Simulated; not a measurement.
**Single-point calculation of Lu₂Ga₈Co**

System: Lu₂Ga₈Co (P4/mmm, 11 atoms in the cell).
Method: DFT, PBE, plane waves, PAW, no spin polarisation.

The structure derives from a Materials Project entry. Figures and captions count atoms from 1; the log counts them from 0 in places.

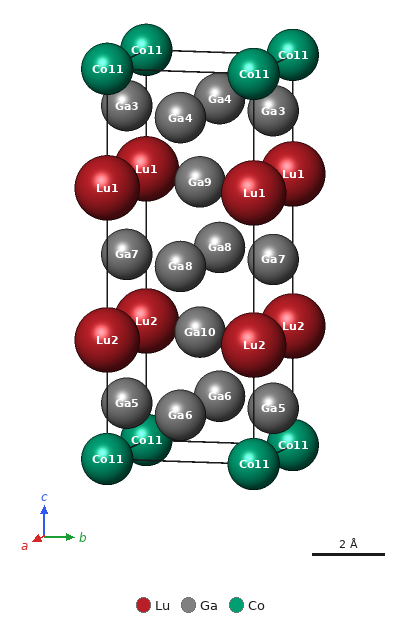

The structure as given in the input (spheres-only view of the cell of the calculation, seen slightly off an axis; atoms are numbered from 1 in the order of the input).

## Input
```yaml
crystal:
  lattice:
    - [4.2197908821, 0.0, 0.0]
    - [0.0, 4.2197908821, 0.0]
    - [0.0, 0.0, 10.9548140415]
  atoms:
    - { symbol: Lu, position: [0.0, 0.0, 0.6949165709] }
    - { symbol: Lu, position: [0.0, 0.0, 0.3050834291] }
    - { symbol: Ga, position: [0.5, 0.0, 0.8813438908] }
    - { symbol: Ga, position: [0.0, 0.5, 0.8813438908] }
    - { symbol: Ga, position: [0.5, 0.0, 0.1186561092] }
    - { symbol: Ga, position: [0.0, 0.5, 0.1186561092] }
    - { symbol: Ga, position: [0.5, 0.0, 0.5] }
    - { symbol: Ga, position: [0.0, 0.5, 0.5] }
    - { symbol: Ga, position: [0.5, 0.5, 0.6925468194] }
    - { symbol: Ga, position: [0.5, 0.5, 0.3074531806] }
    - { symbol: Co, position: [0.0, 0.0, 0.0] }
basis:
  ecutwfc: 420
kpoints:
  mp_grid: { grid: [4, 4, 2] }
  band_path:
    path:
      - [[0.0, 0.0, 0.0], [0.0, 0.5, 0.0], [0.5, 0.5, 0.0], [0.0, 0.0, 0.0], [0.0, 0.0, 0.5], [0.0, 0.5, 0.5], [0.5, 0.5, 0.5], [0.0, 0.0, 0.5]]
      - [[0.0, 0.5, 0.0], [0.0, 0.5, 0.5]]
      - [[0.5, 0.5, 0.0], [0.5, 0.5, 0.5]]
    npoints: 10
hamiltonian:
  xc: pbe
scf:
  occupations: { method: fermi_dirac, width: 0.15 }
  n_extra_bands: 27
output:
  forces: true
  stress: true
  eigenvalues: true
  populations: true
  dos: { projected: true, de: 0.02, nscf_kmesh: { grid: [6, 6, 3] } }
  bader: false
  write_density: true
  write_potential: true
  elf: true
  volumetric_format: npy
```

Run as:
```bash
dft run input.yaml --threads 2 --pin off --max-ram 5120MiB --backend cpu --events-out ev --progress --plain --runs-dir out
```

## Output
```
Lu: projections on atomic orbitals take those of the free atom [Kr 4d10] 4f14 5s2 5p6 5d1 6s2, of charge +0.00 (hamiltonian.pseudopotentials.projection_atoms); the dataset's partial waves leave at most 5.1e-5 of an orbital's norm unspanned inside its sphere
scf.n_extra_bands = 27 over 86 filled bands (N_el = 171.0): the run solves 113 bands
Engine: dft, aarch64-unknown-linux-gnu
Pseudopotentials: kind: paw
Pseudopotential: Lu, paw, valence charge 25, recommended cutoff 420 eV (normal), Lu.paw
Pseudopotential: Ga, paw, valence charge 13, recommended cutoff 420 eV (normal), Ga.paw
Pseudopotential: Co, paw, valence charge 17, recommended cutoff 420 eV (normal), Co.paw
Functional definition: PBE
  parameter kappa = 0.804
  parameter beta = 0.06672455060314922
  exchange = pbe_x(kappa = kappa, mu = beta*pi^2/3)
  correlation = pbe_c(beta = beta)
Crystal: 11 atoms, lattice volume = 195.068 Å³
Basis set: ecut = 420 eV, 3753 PW (Γ), exchange–correlation on 60×60×150 points (8 copies of the dense FFT grid, shifted against one another)
Bands: 113, of which v1, the nominal top of the filled ones, is band 86 counted from 1 (85 counted from 0)
Symmetry: 16 space group operations
Space group: P4/mmm (ITA 123), of the structure as read, at distance tolerance 5.8e-5 Å
k-points: 12 of 32
Non-local potential: Lu, projectors of the file, l = 0: 3, l = 1: 2, l = 2: 2, l = 3: 3
Non-local potential: Ga, projectors of the file, l = 0: 2, l = 1: 2, l = 2: 3, l = 3: 1
Non-local potential: Co, projectors of the file, l = 0: 3, l = 1: 2, l = 2: 3, l = 3: 1
PAW form: soft (Blöchl's): semilocal exchange-correlation on the pseudo side does not see the compensation charge
PAW one-centre angular grid: Lu, 590 points (default); XC on 64 Gauss nodes
PAW one-centre angular grid: Ga, 590 points (default); XC on 64 Gauss nodes
PAW one-centre angular grid: Co, 590 points (default); XC on 64 Gauss nodes
Initial density: superposition of atomic densities (neutral atoms: chi_scale 0, normalization atom), corrected by the library's trained network
Initial wavefunctions: pseudopotential atomic-orbital guess
Functional: x = pbe(κ = 0.804, μ = 0.2195149727645171), c = pbe(β = 0.06672455060314922)
SCF iter   1: F=—  HF=-64860.178147 eV  |F-HF|=—  |Δ(HF+E_count)|=         —  Δρ=7.97e-3  dr2=1.86e-1  ethr=1.77e-3  ⟨swp⟩=5.9  Hψ=6023  notcnv=0  defer=31
preconditioner: auto → Kerker (q_TF=auto, 2.669 Å⁻¹)  [metal: Δε(μ)=0.072 eV  Ē_g=16.035 eV  σ=0.150 eV  W_gap=0.12  n_scr=56 (ndim 8)  ℏωp=33.5 eV  f_vac=0.007  D(μ)=4.17/eV (n_scr^D=26)]
SCF iter   2: F=—  HF=-64860.170989 eV  |F-HF|=—  |Δ(HF+E_count)|=   7.16e-3  Δρ=3.63e-3  dr2=5.99e-2  ethr=1.09e-4  ⟨swp⟩=2.0  Hψ=2597  notcnv=0  defer=31
SCF iter   3: F=—  HF=-64860.168248 eV  |F-HF|=—  |Δ(HF+E_count)|=   2.74e-3  Δρ=7.13e-4  dr2=5.41e-3  ethr=3.50e-5  ⟨swp⟩=1.8  Hψ=1325  notcnv=0  defer=31
SCF iter   4: F=—  HF=-64860.167993 eV  |F-HF|=—  |Δ(HF+E_count)|=   2.55e-4  Δρ=5.36e-4  dr2=1.04e-3  ethr=3.16e-6  ⟨swp⟩=2.7  Hψ=2264  notcnv=0  defer=31
SCF iter   5: F=—  HF=-64860.167543 eV  |F-HF|=—  |Δ(HF+E_count)|=   4.50e-4  Δρ=2.19e-4  dr2=1.62e-4  ethr=6.10e-7  ⟨swp⟩=3.0  Hψ=2395  notcnv=0  defer=31
SCF iter   6: F=—  HF=-64860.167512 eV  |F-HF|=—  |Δ(HF+E_count)|=   3.13e-5  Δρ=9.43e-5  dr2=4.77e-5  ethr=9.49e-8  ⟨swp⟩=2.9  Hψ=2421  notcnv=0  defer=31
SCF iter   7: F=—  HF=-64860.167280 eV  |F-HF|=—  |Δ(HF+E_count)|=   2.32e-4  Δρ=4.97e-5  dr2=1.37e-5  ethr=2.79e-8  ⟨swp⟩=2.0  Hψ=2234  notcnv=0  defer=31
SCF iter   8: F=—  HF=-64860.167280 eV  |F-HF|=—  |Δ(HF+E_count)|=   1.77e-7  Δρ=2.87e-5  dr2=1.74e-6  ethr=8.04e-9  ⟨swp⟩=2.1  Hψ=2273  notcnv=0  defer=31
SCF iter   9: F=—  HF=-64860.167279 eV  |F-HF|=—  |Δ(HF+E_count)|=   1.15e-6  Δρ=1.29e-5  dr2=3.52e-7  ethr=1.02e-9  ⟨swp⟩=3.0  Hψ=2649  notcnv=0  defer=31
SCF iter  10: F=-64860.167279 eV  HF=-64860.167279 eV  |F-HF|=5.11e-8  |Δ(HF+E_count)|=   1.60e-9  Δρ=3.22e-6  dr2=4.54e-8  ethr=5.85e-11  ⟨swp⟩=18.8  Hψ=13704  notcnv=0
SCF 1 converged in 10 iterations: F = -64860.167279 eV  dr2 = 4.54e-8
  greatest PAW one-centre occupation: 1.000 electrons in one spin orbital (limit 2), on the Co atom at site 10 (counted from 0), in its partial waves of l = 1
```

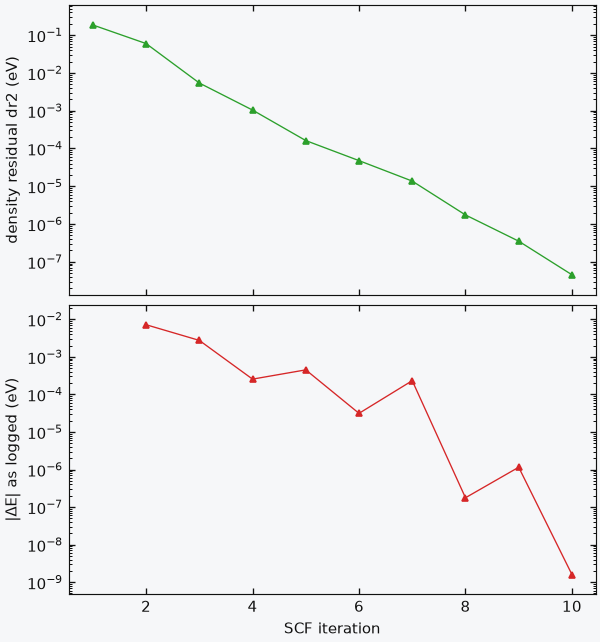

Convergence of the self-consistent field: density residual dr2 and size of the energy change against the SCF iteration. The residual falls at every step.

```
NSCF: frozen V_eff on 93 k-points
NSCF: frozen V_eff on 20 k-points
SCF converged after 10 iterations
Free energy (F): -64860.167279 eV
Harris-Foulkes:  -64860.167279 eV  (|F-HF|=5.11e-8)
Internal energy: -64859.840136 eV  (E = F + TS)
E sigma→0 (E₀):  -64860.003707 eV
Entropy (-TS):   -0.327143 eV (-29.740 meV/atom)
Fermi energy:    12.840650 eV
--- Per-component energies (eV) ---
  E_band       = -342.056283
  E_kinetic    = 2225.722228
  E_local      = -30666.104069  (includes V_loc(G=0)·N_el)
  E_nonlocal   = 4987.809167
  E_hartree    = 13676.238219
  E_xc         = -1156.423830
  E_vxc        = -1196.156765  (∫ρ·V_xc dr)
  E_paw        = -32157.359116  (= ΣΔE_a)
  E_vpaw       = -3045.788599  (= ΣTr[D̂ρ^β])
  E_aug_tail   = -0.000699  (compensation charges beyond the density's cutoff)
  E_ewald      = -21769.722035
  E_smearing   = -0.327143  (= −TS)
  E_closure    = 0.000000  (closes the sum)
  Σ components = -64860.167279   (vs F -64860.167279, Δ=0.00e0)
--- Forces (eV/Å), atoms counted from 1 ---
  atom   1  Lu     0.00000000     0.00000000    -0.00004306
  atom   2  Lu     0.00000000     0.00000000     0.00004306
  atom   3  Ga    -0.00000000     0.00000000     0.00011423
  atom   4  Ga     0.00000000     0.00000000     0.00011423
  atom   5  Ga     0.00000000     0.00000000    -0.00011423
  atom   6  Ga     0.00000000     0.00000000    -0.00011423
  atom   7  Ga    -0.00000000     0.00000000     0.00000000
  atom   8  Ga     0.00000000     0.00000000     0.00000000
  atom   9  Ga     0.00000000     0.00000000    -0.00061955
  atom  10  Ga     0.00000000     0.00000000     0.00061955
  atom  11  Co    -0.00000000    -0.00000000     0.00000000
  max |Σ_I F_I| component: 2.08e-17 eV/Å
--- Stress (GPa, compression-positive) ---
        0.002707       0.000000       0.000000
        0.000000       0.002707       0.000000
        0.000000       0.000000      -0.002015
  P = ⅓ Tr σ = 0.0011 GPa (0.011 kbar)
--- Band table (eV; the first three rows and the last of 12) ---
  k-point 0: bands = ["-81.7051", "-45.0504", "-45.0504", "-44.9459", "-43.1428", "-43.1425", "-13.9066", "-13.8850", "-13.8688", "-13.8688", "-13.8681", "-13.8681", "-2.1280", "-2.0706", "-2.0453", "-2.0453", "-2.0435", "-2.0325", "-2.0293", "-2.0277", "-2.0263", "-2.0263", "-2.0118", "-1.9960", "-1.9355", "-1.8994", "-1.8994", "-1.8926", "-1.8790", "-1.8790", "-1.8732", "-1.8648", "-1.8526", "-1.8431", "-1.8337", "-1.8337", "-1.8060", "-1.8042", "-1.8042", "-1.8041", "-1.7980", "-1.7976", "-1.7833", "-1.7734", "-1.7734", "-1.7141", "-1.6969", "-1.6956", "-1.6956", "-1.6926", "-1.6871", "-1.6317", "2.1393", "3.4368", "3.6274", "7.2740", "7.2781", "7.9176", "7.9907", "8.0076", "8.0076", "8.0104", "8.0104", "8.0149", "8.0149", "8.0285", "8.0285", "8.0293", "8.0301", "8.0345", "8.0379", "8.1752", "9.9527", "10.4210", "10.4210", "10.5258", "10.6902", "10.7966", "10.7966", "11.2499", "11.2499", "11.6087", "12.5744", "12.5766", "12.9089", "13.3037", "13.3037", "14.2005", "14.8600", "14.8600", "14.8972", "15.5286", "15.5286", "15.5913", "15.6399", "15.6938", "15.9332", "16.4955", "17.4167", "17.4200", "17.7506", "17.7506", "18.3781", "18.5422", "18.5422", "19.5303", "19.7991", "19.7991", "19.8782", "20.1047", "20.1047", "20.1433", "21.1277"]
  k-point 1: bands = ["-81.7051", "-45.0504", "-45.0504", "-44.9459", "-43.1428", "-43.1425", "-13.9063", "-13.8853", "-13.8688", "-13.8688", "-13.8681", "-13.8681", "-2.1226", "-2.0677", "-2.0676", "-2.0676", "-2.0515", "-2.0512", "-2.0272", "-2.0226", "-2.0091", "-1.9795", "-1.9574", "-1.9574", "-1.9528", "-1.9528", "-1.9386", "-1.9172", "-1.8943", "-1.8943", "-1.8539", "-1.8487", "-1.8478", "-1.8466", "-1.8420", "-1.8384", "-1.8384", "-1.8042", "-1.7954", "-1.7837", "-1.7837", "-1.7814", "-1.7695", "-1.7472", "-1.7472", "-1.7297", "-1.7156", "-1.7156", "-1.6969", "-1.6926", "-1.6871", "-1.6293", "2.3749", "2.6280", "4.9210", "5.4303", "7.9233", "7.9716", "8.0046", "8.0075", "8.0075", "8.0104", "8.0104", "8.0153", "8.0153", "8.0229", "8.0282", "8.0282", "8.0293", "8.0301", "8.2061", "9.1554", "9.6919", "10.0953", "10.4126", "10.4126", "10.8085", "10.8085", "11.2448", "11.2537", "11.2537", "11.6087", "11.6764", "11.8366", "13.3177", "13.3177", "13.9090", "14.3498", "14.4519", "14.5377", "14.5377", "15.5883", "15.6970", "16.1627", "16.1627", "16.1930", "16.7877", "16.8377", "16.8521", "17.2457", "17.3099", "17.6225", "17.6225", "18.2430", "18.2430", "18.9269", "18.9269", "18.9398", "20.1913", "20.7806", "20.7806", "21.7667", "22.3600"]
  k-point 2: bands = ["-81.7052", "-45.0505", "-45.0504", "-44.9459", "-43.1425", "-43.1423", "-13.9036", "-13.8925", "-13.8905", "-13.8832", "-13.8679", "-13.8671", "-2.1031", "-2.0382", "-2.0361", "-2.0254", "-2.0215", "-2.0208", "-1.9992", "-1.9976", "-1.9937", "-1.9838", "-1.9707", "-1.9611", "-1.9220", "-1.9159", "-1.9154", "-1.9072", "-1.8825", "-1.8810", "-1.8566", "-1.8521", "-1.8507", "-1.8455", "-1.8334", "-1.8311", "-1.8252", "-1.8244", "-1.8135", "-1.8125", "-1.8024", "-1.7837", "-1.7798", "-1.7764", "-1.7764", "-1.7526", "-1.7426", "-1.7426", "-1.7386", "-1.7306", "-1.6934", "-1.6540", "2.7067", "3.9285", "4.1994", "6.6299", "7.6028", "7.6668", "7.7902", "7.9603", "8.0012", "8.0056", "8.0140", "8.0207", "8.0242", "8.0248", "8.0259", "8.0274", "8.0277", "8.0317", "8.0713", "8.1035", "8.1410", "8.3863", "10.1662", "10.6018", "10.8859", "11.0363", "11.0374", "11.5108", "11.8119", "11.9892", "12.0603", "12.5028", "12.6331", "12.7820", "13.6491", "14.0162", "14.3856", "14.4908", "14.5361", "15.4587", "15.8913", "16.0297", "16.2576", "16.6145", "17.0470", "17.0740", "17.1073", "17.6414", "17.6948", "17.7934", "17.9216", "18.2856", "18.3523", "18.9474", "19.7464", "19.8583", "19.9561", "20.1623", "20.3124", "20.7790", "21.4065"]
  k-point 11: bands = ["-81.7052", "-45.0507", "-45.0507", "-44.9458", "-43.1416", "-43.1414", "-13.9083", "-13.9083", "-13.9050", "-13.9050", "-13.8940", "-13.8782", "-2.0682", "-2.0682", "-2.0564", "-2.0402", "-1.9754", "-1.9754", "-1.9565", "-1.9487", "-1.9487", "-1.9446", "-1.9441", "-1.9207", "-1.9207", "-1.9147", "-1.9124", "-1.9124", "-1.9003", "-1.8985", "-1.8985", "-1.8833", "-1.8710", "-1.8710", "-1.8643", "-1.8550", "-1.8487", "-1.8417", "-1.8387", "-1.8387", "-1.8202", "-1.8145", "-1.7960", "-1.7888", "-1.7888", "-1.7431", "-1.7410", "-1.7410", "-1.7367", "-1.7184", "-1.6567", "-1.6567", "5.8641", "5.9270", "5.9270", "6.3831", "6.8334", "6.8334", "7.6081", "7.6081", "7.7282", "7.9699", "8.0096", "8.0206", "8.0206", "8.0207", "8.0207", "8.0252", "8.0255", "8.0285", "8.0285", "8.0294", "8.0491", "8.0491", "8.0535", "8.7353", "9.4893", "9.5250", "10.3321", "10.3321", "10.4729", "11.3229", "11.6640", "11.7387", "11.7387", "12.1564", "12.1564", "12.3664", "14.0834", "14.6485", "15.5477", "15.5477", "15.7517", "15.8431", "16.5794", "16.8521", "17.0034", "18.0333", "18.0333", "18.5583", "18.5881", "19.4331", "19.9421", "19.9421", "20.7818", "21.0685", "21.6221", "21.6221", "21.7126", "22.1929", "22.6234", "22.7707", "22.7707"]
--- Löwdin populations: 11 sites ---
  site symbol       q [e]
     0     Lu     24.7837
     1     Lu     24.7837
     2     Ga     13.1112
     3     Ga     13.1112
     4     Ga     13.1112
     5     Ga     13.1112
     6     Ga     13.0619
     7     Ga     13.0619
     8     Ga     13.0827
     9     Ga     13.0827
    10     Co     16.4460
  spilling = 0.001478 (of n_electrons = 171.000000)
```

## Summary

| quantity | value |
| --- | --- |
| outcome | converged |
| space group (tolerance 0.01 Å) | P4/mmm (123) |
| electrons treated | 171 |
| free energy | −64860.1673 eV |
| Fermi energy | 12.841 eV |
| gap on the k-point mesh | none (metallic) |
| pressure | 0.00 GPa |
| largest force (length of the vector) | 0.001 eV/Å |
| hardware | 2 threads of Arm Neoverse N1, 54 GiB of memory available, shared host |
| wall time | 1.7 min (CPU time 3.4 min) |
| peak memory | 1.3 GiB |

These settings are looser than, or depart from, a standard set-up, so the numbers are not reference values for this system. Results for this metal are sensitive to the k-point mesh. The run has no spin polarisation, so a magnetic state may lie lower.
